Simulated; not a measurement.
Molecular dynamics, with input and output: C4H9FO (part 1 of 3)

The run: molecular dynamics of C4H9FO. Method and program: RKS r2SCAN-d3bjatm/6-31G*.

The geometry comes from this level: PBE0-D4/def2-TZVP. Figures and captions count atoms from 1; the log counts them from 0 in places.

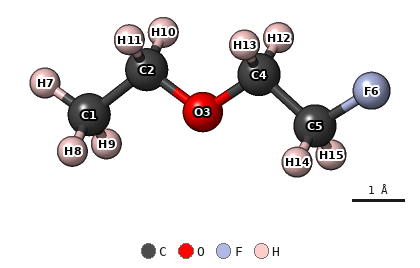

*The structure as given in the input (ball-and-stick view, seen at a tilt; atoms are numbered from 1 in the order of the input).*

### Input file
```yaml
crystal:
  periodic: [false, false, false]
  atoms:
    - {symbol: C, position_ang: [-1.302775, -0.531130, 1.973865]}
    - {symbol: C, position_ang: [-1.138309, -0.282671, 0.497162]}
    - {symbol: O, position_ang: [0.214602, 0.002566, 0.232177]}
    - {symbol: C, position_ang: [0.464107, 0.247207, -1.122283]}
    - {symbol: C, position_ang: [1.939181, 0.536049, -1.262114]}
    - {symbol: F, position_ang: [2.227218, 0.780717, -2.590491]}
    - {symbol: H, position_ang: [-2.345991, -0.755102, 2.206160]}
    - {symbol: H, position_ang: [-1.002077, 0.347628, 2.547404]}
    - {symbol: H, position_ang: [-0.688912, -1.375752, 2.292273]}
    - {symbol: H, position_ang: [-1.452737, -1.163634, -0.083020]}
    - {symbol: H, position_ang: [-1.766380, 0.560788, 0.172102]}
    - {symbol: H, position_ang: [0.196268, -0.622772, -1.740465]}
    - {symbol: H, position_ang: [-0.118638, 1.106740, -1.486090]}
    - {symbol: H, position_ang: [2.218419, 1.417113, -0.678149]}
    - {symbol: H, position_ang: [2.534122, -0.318649, -0.929231]}
basis:
  gaussian: {orbitals: "6-31G*"}
hamiltonian: {xc: {name: r2SCAN}, dispersion: d3bjatm}
md: {timestep: 1 fs, n_steps: 50, ensemble: nve, temperature: 500, initial_velocities: maxwell_boltzmann, seed: 172}
```

Run as:
```bash
dft run in.yaml --threads 4 --pin off --events-out ev --progress --plain --max-ram 11315MiB
```

### Output
```
Functional definition: r2SCAN
  name "r2SCAN"
  cite "Furness, Kaplan, Ning, Perdew & Sun, J. Phys. Chem. Lett. 11, 8208 (2020) doi:10.1021/acs.jpclett.0c02405"
  cite "Furness, Kaplan, Ning, Perdew & Sun, J. Phys. Chem. Lett. 11, 9248 (2020) doi:10.1021/acs.jpclett.0c03077"
  parent r2scan
  parameter k0 = 0.174
  parameter k1 = 0.065
  parameter a1 = 4.9479
  exchange = r2scan_x(k0 = k0, k1 = k1, a1 = a1)
  correlation = r2scan_c
1331 factors; their error is unknown
mean field evaluation 1: about -9046.4027 eV, gradient 5.5e1 eV
mean field evaluation 2: about -9042.8417 eV, gradient 6.7e1 eV
mean field evaluation 4: about -9053.1284 eV, gradient 3.1e0 eV
mean field evaluation 8: about -9053.1590 eV, gradient 7.6e-2 eV
mean field evaluation 16: about -9053.0567 eV, gradient 2.2e-4 eV
mean field -9053.05669419 eV, -332.6936971291 hartree, gradient 1.8e-5 eV, S^2 0.000000; 0 other end points of the search recorded, 0 dependent functions left out
the calculation of the forces begins
reference -9053.05670199 eV, -332.6936974160 hartree; 25, 25 occupied and 83, 83 virtual orbitals, 1331 factors
md step     0: t =     0.00 fs  T =   500.0 K  F+E_penalty+E_count = -9053.12977942 eV  E_kin = 0.840190 eV  conserved = -9052.28958943 eV  (28 SCF iters)
these checks for a lower state are left out or cut short: starts, cluster_reference, orbital_swaps, neighbouring_geometries, increment
1331 factors; their error is unknown
mean field -9052.95133257 eV, -332.6898251613 hartree, gradient 2.6e-5 eV, S^2 0.000000; 0 other end points of the search recorded, 0 dependent functions left out
the calculation of the forces begins
reference -9052.95134041 eV, -332.6898254492 hartree; 25, 25 occupied and 83, 83 virtual orbitals, 1331 factors
md step     1: t =     1.00 fs  T =   443.4 K  F+E_penalty+E_count = -9053.02424753 eV  E_kin = 0.745057 eV  conserved = -9052.27919023 eV  (30 SCF iters)
[... from here on the SCF iterations and repeated set-up lines of each step are left out, up to the last step ...]
md step     2: t =     2.00 fs  T =   315.6 K  F+E_penalty+E_count = -9052.79653958 eV  E_kin = 0.530407 eV  conserved = -9052.26613265 eV  (30 SCF iters)
md step     3: t =     3.00 fs  T =   225.3 K  F+E_penalty+E_count = -9052.63989224 eV  E_kin = 0.378660 eV  conserved = -9052.26123233 eV  (30 SCF iters)
md step     4: t =     4.00 fs  T =   219.5 K  F+E_penalty+E_count = -9052.63348190 eV  E_kin = 0.368884 eV  conserved = -9052.26459768 eV  (30 SCF iters)
md step     5: t =     5.00 fs  T =   271.2 K  F+E_penalty+E_count = -9052.72775679 eV  E_kin = 0.455642 eV  conserved = -9052.27211463 eV  (31 SCF iters)
md step     6: t =     6.00 fs  T =   312.3 K  F+E_penalty+E_count = -9052.80520493 eV  E_kin = 0.524738 eV  conserved = -9052.28046675 eV  (31 SCF iters)
md step     7: t =     7.00 fs  T =   278.4 K  F+E_penalty+E_count = -9052.74909243 eV  E_kin = 0.467882 eV  conserved = -9052.28121058 eV  (30 SCF iters)
md step     8: t =     8.00 fs  T =   186.0 K  F+E_penalty+E_count = -9052.57805423 eV  E_kin = 0.312613 eV  conserved = -9052.26544145 eV  (30 SCF iters)
md step     9: t =     9.00 fs  T =   165.0 K  F+E_penalty+E_count = -9052.53274894 eV  E_kin = 0.277235 eV  conserved = -9052.25551419 eV  (30 SCF iters)
md step    10: t =    10.00 fs  T =   277.1 K  F+E_penalty+E_count = -9052.74062442 eV  E_kin = 0.465637 eV  conserved = -9052.27498781 eV  (31 SCF iters)
md step    11: t =    11.00 fs  T =   384.2 K  F+E_penalty+E_count = -9052.93444996 eV  E_kin = 0.645640 eV  conserved = -9052.28880963 eV  (31 SCF iters)
md step    12: t =    12.00 fs  T =   366.0 K  F+E_penalty+E_count = -9052.89578995 eV  E_kin = 0.615017 eV  conserved = -9052.28077323 eV  (30 SCF iters)
md step    13: t =    13.00 fs  T =   267.2 K  F+E_penalty+E_count = -9052.71667848 eV  E_kin = 0.449062 eV  conserved = -9052.26761625 eV  (31 SCF iters)
md step    14: t =    14.00 fs  T =   193.4 K  F+E_penalty+E_count = -9052.58725003 eV  E_kin = 0.325030 eV  conserved = -9052.26222040 eV  (31 SCF iters)
md step    15: t =    15.00 fs  T =   195.5 K  F+E_penalty+E_count = -9052.59359963 eV  E_kin = 0.328550 eV  conserved = -9052.26504947 eV  (31 SCF iters)
md step    16: t =    16.00 fs  T =   252.0 K  F+E_penalty+E_count = -9052.69513920 eV  E_kin = 0.423437 eV  conserved = -9052.27170267 eV  (31 SCF iters)
md step    17: t =    17.00 fs  T =   302.9 K  F+E_penalty+E_count = -9052.78793945 eV  E_kin = 0.508987 eV  conserved = -9052.27895273 eV  (31 SCF iters)
md step    18: t =    18.00 fs  T =   289.6 K  F+E_penalty+E_count = -9052.76769552 eV  E_kin = 0.486595 eV  conserved = -9052.28110101 eV  (48 SCF iters)
md step    19: t =    19.00 fs  T =   210.2 K  F+E_penalty+E_count = -9052.62412034 eV  E_kin = 0.353176 eV  conserved = -9052.27094389 eV  (31 SCF iters)
md step    20: t =    20.00 fs  T =   158.9 K  F+E_penalty+E_count = -9052.52549724 eV  E_kin = 0.267018 eV  conserved = -9052.25847887 eV  (30 SCF iters)
md step    21: t =    21.00 fs  T =   220.5 K  F+E_penalty+E_count = -9052.64015475 eV  E_kin = 0.370584 eV  conserved = -9052.26957113 eV  (31 SCF iters)
md step    22: t =    22.00 fs  T =   314.4 K  F+E_penalty+E_count = -9052.81369459 eV  E_kin = 0.528393 eV  conserved = -9052.28530205 eV  (31 SCF iters)
md step    23: t =    23.00 fs  T =   316.4 K  F+E_penalty+E_count = -9052.81303318 eV  E_kin = 0.531671 eV  conserved = -9052.28136235 eV  (31 SCF iters)
md step    24: t =    24.00 fs  T =   237.9 K  F+E_penalty+E_count = -9052.66912313 eV  E_kin = 0.399760 eV  conserved = -9052.26936267 eV  (31 SCF iters)
md step    25: t =    25.00 fs  T =   170.2 K  F+E_penalty+E_count = -9052.54930975 eV  E_kin = 0.286036 eV  conserved = -9052.26327389 eV  (31 SCF iters)
md step    26: t =    26.00 fs  T =   168.5 K  F+E_penalty+E_count = -9052.54803108 eV  E_kin = 0.283116 eV  conserved = -9052.26491463 eV  (29 SCF iters)
md step    27: t =    27.00 fs  T =   222.9 K  F+E_penalty+E_count = -9052.64442538 eV  E_kin = 0.374499 eV  conserved = -9052.26992662 eV  (30 SCF iters)
md step    28: t =    28.00 fs  T =   289.6 K  F+E_penalty+E_count = -9052.76181723 eV  E_kin = 0.486679 eV  conserved = -9052.27513798 eV  (31 SCF iters)
md step    29: t =    29.00 fs  T =   322.8 K  F+E_penalty+E_count = -9052.82147383 eV  E_kin = 0.542407 eV  conserved = -9052.27906721 eV  (31 SCF iters)
md step    30: t =    30.00 fs  T =   296.0 K  F+E_penalty+E_count = -9052.77484864 eV  E_kin = 0.497332 eV  conserved = -9052.27751654 eV  (31 SCF iters)
md step    31: t =    31.00 fs  T =   240.4 K  F+E_penalty+E_count = -9052.66976534 eV  E_kin = 0.403973 eV  conserved = -9052.26579231 eV  (31 SCF iters)
md step    32: t =    32.00 fs  T =   243.1 K  F+E_penalty+E_count = -9052.67339546 eV  E_kin = 0.408500 eV  conserved = -9052.26489512 eV  (31 SCF iters)
md step    33: t =    33.00 fs  T =   303.6 K  F+E_penalty+E_count = -9052.79015468 eV  E_kin = 0.510105 eV  conserved = -9052.28004923 eV  (31 SCF iters, 3 dispersion substeps)
md step    34: t =    34.00 fs  T =   314.8 K  F+E_penalty+E_count = -9052.81111863 eV  E_kin = 0.529031 eV  conserved = -9052.28208744 eV  (30 SCF iters, 3 dispersion substeps)
md step    35: t =    35.00 fs  T =   246.5 K  F+E_penalty+E_count = -9052.68614156 eV  E_kin = 0.414287 eV  conserved = -9052.27185422 eV  (30 SCF iters, 3 dispersion substeps)
md step    36: t =    36.00 fs  T =   169.2 K  F+E_penalty+E_count = -9052.54908429 eV  E_kin = 0.284394 eV  conserved = -9052.26469040 eV  (31 SCF iters, 3 dispersion substeps)
md step    37: t =    37.00 fs  T =   143.9 K  F+E_penalty+E_count = -9052.50679717 eV  E_kin = 0.241845 eV  conserved = -9052.26495222 eV  (31 SCF iters, 3 dispersion substeps)
md step    38: t =    38.00 fs  T =   174.1 K  F+E_penalty+E_count = -9052.56094359 eV  E_kin = 0.292514 eV  conserved = -9052.26842965 eV  (31 SCF iters, 3 dispersion substeps)
md step    39: t =    39.00 fs  T =   231.5 K  F+E_penalty+E_count = -9052.66085067 eV  E_kin = 0.388992 eV  conserved = -9052.27185886 eV  (31 SCF iters, 3 dispersion substeps)
md step    40: t =    40.00 fs  T =   283.1 K  F+E_penalty+E_count = -9052.75215121 eV  E_kin = 0.475648 eV  conserved = -9052.27650283 eV  (31 SCF iters, 3 dispersion substeps)
md step    41: t =    41.00 fs  T =   291.9 K  F+E_penalty+E_count = -9052.77006720 eV  E_kin = 0.490427 eV  conserved = -9052.27964036 eV  (31 SCF iters, 3 dispersion substeps)
md step    42: t =    42.00 fs  T =   251.9 K  F+E_penalty+E_count = -9052.69360812 eV  E_kin = 0.423315 eV  conserved = -9052.27029335 eV  (31 SCF iters, 3 dispersion substeps)
md step    43: t =    43.00 fs  T =   236.5 K  F+E_penalty+E_count = -9052.66130592 eV  E_kin = 0.397404 eV  conserved = -9052.26390161 eV  (31 SCF iters, 3 dispersion substeps)
md step    44: t =    44.00 fs  T =   282.3 K  F+E_penalty+E_count = -9052.75118461 eV  E_kin = 0.474452 eV  conserved = -9052.27673264 eV  (31 SCF iters, 3 dispersion substeps)
md step    45: t =    45.00 fs  T =   303.6 K  F+E_penalty+E_count = -9052.79223602 eV  E_kin = 0.510133 eV  conserved = -9052.28210261 eV  (31 SCF iters, 3 dispersion substeps)
md step    46: t =    46.00 fs  T =   249.9 K  F+E_penalty+E_count = -9052.69345137 eV  E_kin = 0.419905 eV  conserved = -9052.27354621 eV  (31 SCF iters, 3 dispersion substeps)
md step    47: t =    47.00 fs  T =   175.1 K  F+E_penalty+E_count = -9052.56058754 eV  E_kin = 0.294243 eV  conserved = -9052.26634449 eV  (31 SCF iters, 3 dispersion substeps)
md step    48: t =    48.00 fs  T =   138.1 K  F+E_penalty+E_count = -9052.49828017 eV  E_kin = 0.232133 eV  conserved = -9052.26614739 eV  (30 SCF iters, 3 dispersion substeps)
md step    49: t =    49.00 fs  T =   147.4 K  F+E_penalty+E_count = -9052.51599245 eV  E_kin = 0.247760 eV  conserved = -9052.26823197 eV  (30 SCF iters, 3 dispersion substeps)
these checks for a lower state are left out or cut short: starts, cluster_reference, orbital_swaps, neighbouring_geometries, increment
1331 factors; their error is unknown
mean field -9052.51189273 eV, -332.6736760450 hartree, gradient 9.3e-6 eV, S^2 0.000000; 0 other end points of the search recorded, 0 dependent functions left out
the calculation of the forces begins
reference -9052.51190037 eV, -332.6736763257 hartree; 25, 25 occupied and 83, 83 virtual orbitals, 1331 factors
1331 factors; their error is unknown
mean field evaluation 416: about -9052.5119 eV, gradient 8.2e-4 eV
mean field -9052.51189273 eV, -332.6736760450 hartree, gradient 9.5e-6 eV, S^2 0.000000; 1 other end points of the search recorded, 0 dependent functions left out
the calculation of the forces begins
reference -9052.51190037 eV, -332.6736763257 hartree; 25, 25 occupied and 83, 83 virtual orbitals, 1331 factors
md step    50: t =    50.00 fs  T =   187.9 K  F+E_penalty+E_count = -9052.58525323 eV  E_kin = 0.315719 eV  conserved = -9052.26953421 eV  (48 SCF iters, 3 dispersion substeps)
```

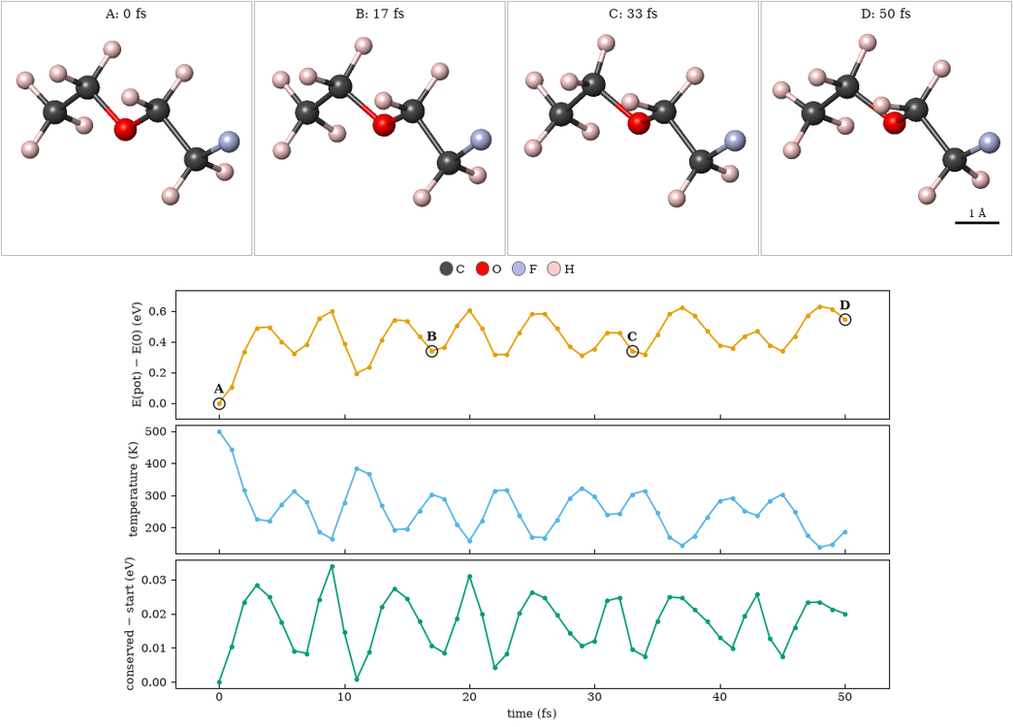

*Frames of the molecular dynamics (ball-and-stick, seen at a tilt) above the curves, on which the letters mark them.*

The trajectory kept here has 51 frames over 50 fs. The temperature starts at 500 K, ranges from 138 to 500 K and averages 234 K over the second half. The potential energy ends 0.545 eV above its first value. The conserved quantity stays within 0.034 eV. After an unweighted best fit of the last frame on the first, the root-mean-square displacement is 0.18 Å, and O3 has moved furthest (0.39 Å).

```
Total energy: -9052.58526087 eV, -332.6763722742 hartree
Atom 0 at    -1.305110    -0.403287     1.979555 Å, force     2.174208     0.640799    -0.083771 eV/Å
Atom 1 at    -1.154222    -0.262332     0.497611 Å, force    -2.286088    -0.720918    -1.945067 eV/Å
Atom 2 at     0.230432    -0.296699     0.199004 Å, force    -0.103341     1.282551    -0.127580 eV/Å
Atom 3 at     0.431061     0.254910    -1.088242 Å, force     1.103327    -0.728948    -0.865720 eV/Å
Atom 4 at     1.925675     0.618921    -1.252874 Å, force     0.418388     0.403255     0.705200 eV/Å
Atom 5 at     2.255280     0.814793    -2.602324 Å, force    -0.363681    -0.294557     0.635260 eV/Å
Atom 6 at    -2.239506    -0.604699     2.413239 Å, force    -1.834060    -0.295546     0.025649 eV/Å
Atom 7 at    -0.972342     0.581598     2.369536 Å, force     0.241855    -0.711009     0.420451 eV/Å
Atom 8 at    -0.641072    -1.236928     2.255494 Å, force     0.121951     0.413718     0.414995 eV/Å
Atom 9 at    -1.609707    -1.147609    -0.106398 Å, force     0.183400     1.207052     0.915816 eV/Å
Atom 10 at    -1.719244     0.704308     0.118107 Å, force     1.265436    -1.460259     0.490281 eV/Å
Atom 11 at     0.122982    -0.482295    -1.884632 Å, force     0.210793     0.537743     0.406789 eV/Å
Atom 12 at    -0.132328     1.181490    -1.218020 Å, force    -0.351222     0.090829    -0.089735 eV/Å
Atom 13 at     2.134151     1.569813    -0.713116 Å, force    -0.228847    -0.240788    -0.311430 eV/Å
Atom 14 at     2.623129    -0.106581    -0.772562 Å, force    -0.552118    -0.123924    -0.591137 eV/Å
Dipole moment:    -0.300060     0.048020     0.248247 e Å
```

### Trajectory as extended XYZ (Å, eV, eV/Å), 31 of the 51 frames kept, from step=0 to step=50
```
15
Properties=species:S:1:pos:R:3:forces:R:3 step=0 time_fs=0.0 energy=-9053.12978 temperature=500.0
C    -1.3028   -0.5311    1.9739    0.0004  -0.0175   0.1173
C    -1.1383   -0.2827    0.4972   -0.1928  -0.0164  -0.1273
O     0.2146    0.0026    0.2322    0.3810   0.0069   0.4252
C     0.4641    0.2472   -1.1223   -0.0830   0.0116  -0.1824
C     1.9392    0.5360   -1.2621    0.1569   0.0099   0.1289
F     2.2272    0.7807   -2.5905   -0.0188   0.0521  -0.3807
H    -2.3460   -0.7551    2.2062   -0.1366  -0.0290   0.0286
H    -1.0021    0.3476    2.5474    0.0516   0.1163   0.0656
H    -0.6889   -1.3758    2.2923    0.0917  -0.1045   0.0329
H    -1.4527   -1.1636   -0.0830   -0.0737  -0.1350  -0.0917
H    -1.7664    0.5608    0.1721   -0.1204   0.1214  -0.0538
H     0.1963   -0.6228   -1.7405   -0.0334  -0.1190  -0.1330
H    -0.1186    1.1067   -1.4861   -0.0794   0.1318  -0.0965
H     2.2184    1.4171   -0.6781    0.0088   0.0932   0.1494
H     2.5341   -0.3186   -0.9292    0.0478  -0.1218   0.1176
15
Properties=species:S:1:pos:R:3:forces:R:3 step=2 time_fs=2.0 energy=-9052.79654 temperature=315.6
C    -1.2896   -0.5231    1.9815   -1.9777  -0.6386   0.3186
C    -1.1401   -0.2877    0.4978   -1.6650   0.5989  -1.5718
O     0.2199   -0.0067    0.2256   -0.2118  -0.5405   0.1839
C     0.4756    0.2452   -1.1320   -0.0499   1.6483   0.6225
C     1.9381    0.5419   -1.2577    0.2281   0.0306   0.0881
F     2.2174    0.7769   -2.5858    0.0979   0.1716  -0.4826
H    -2.3868   -0.7806    2.2263    1.3956   0.3682  -0.4605
H    -1.0661    0.3809    2.5529    0.3816  -0.1076   0.1054
H    -0.7093   -1.4050    2.2985    0.1508   0.4414   0.0391
H    -1.5498   -1.2144   -0.1011    0.8612   1.4096   0.7835
H    -1.7922    0.6482    0.1267    1.0337  -1.7566   0.7522
H     0.2452   -0.5639   -1.7755   -0.5738  -1.3140  -0.7649
H    -0.0910    1.1426   -1.4753    0.0417  -0.3095   0.0101
H     2.2114    1.3985   -0.6611    0.0774   0.7013   0.2350
H     2.5547   -0.2731   -0.9106    0.2102  -0.7030   0.1414
```
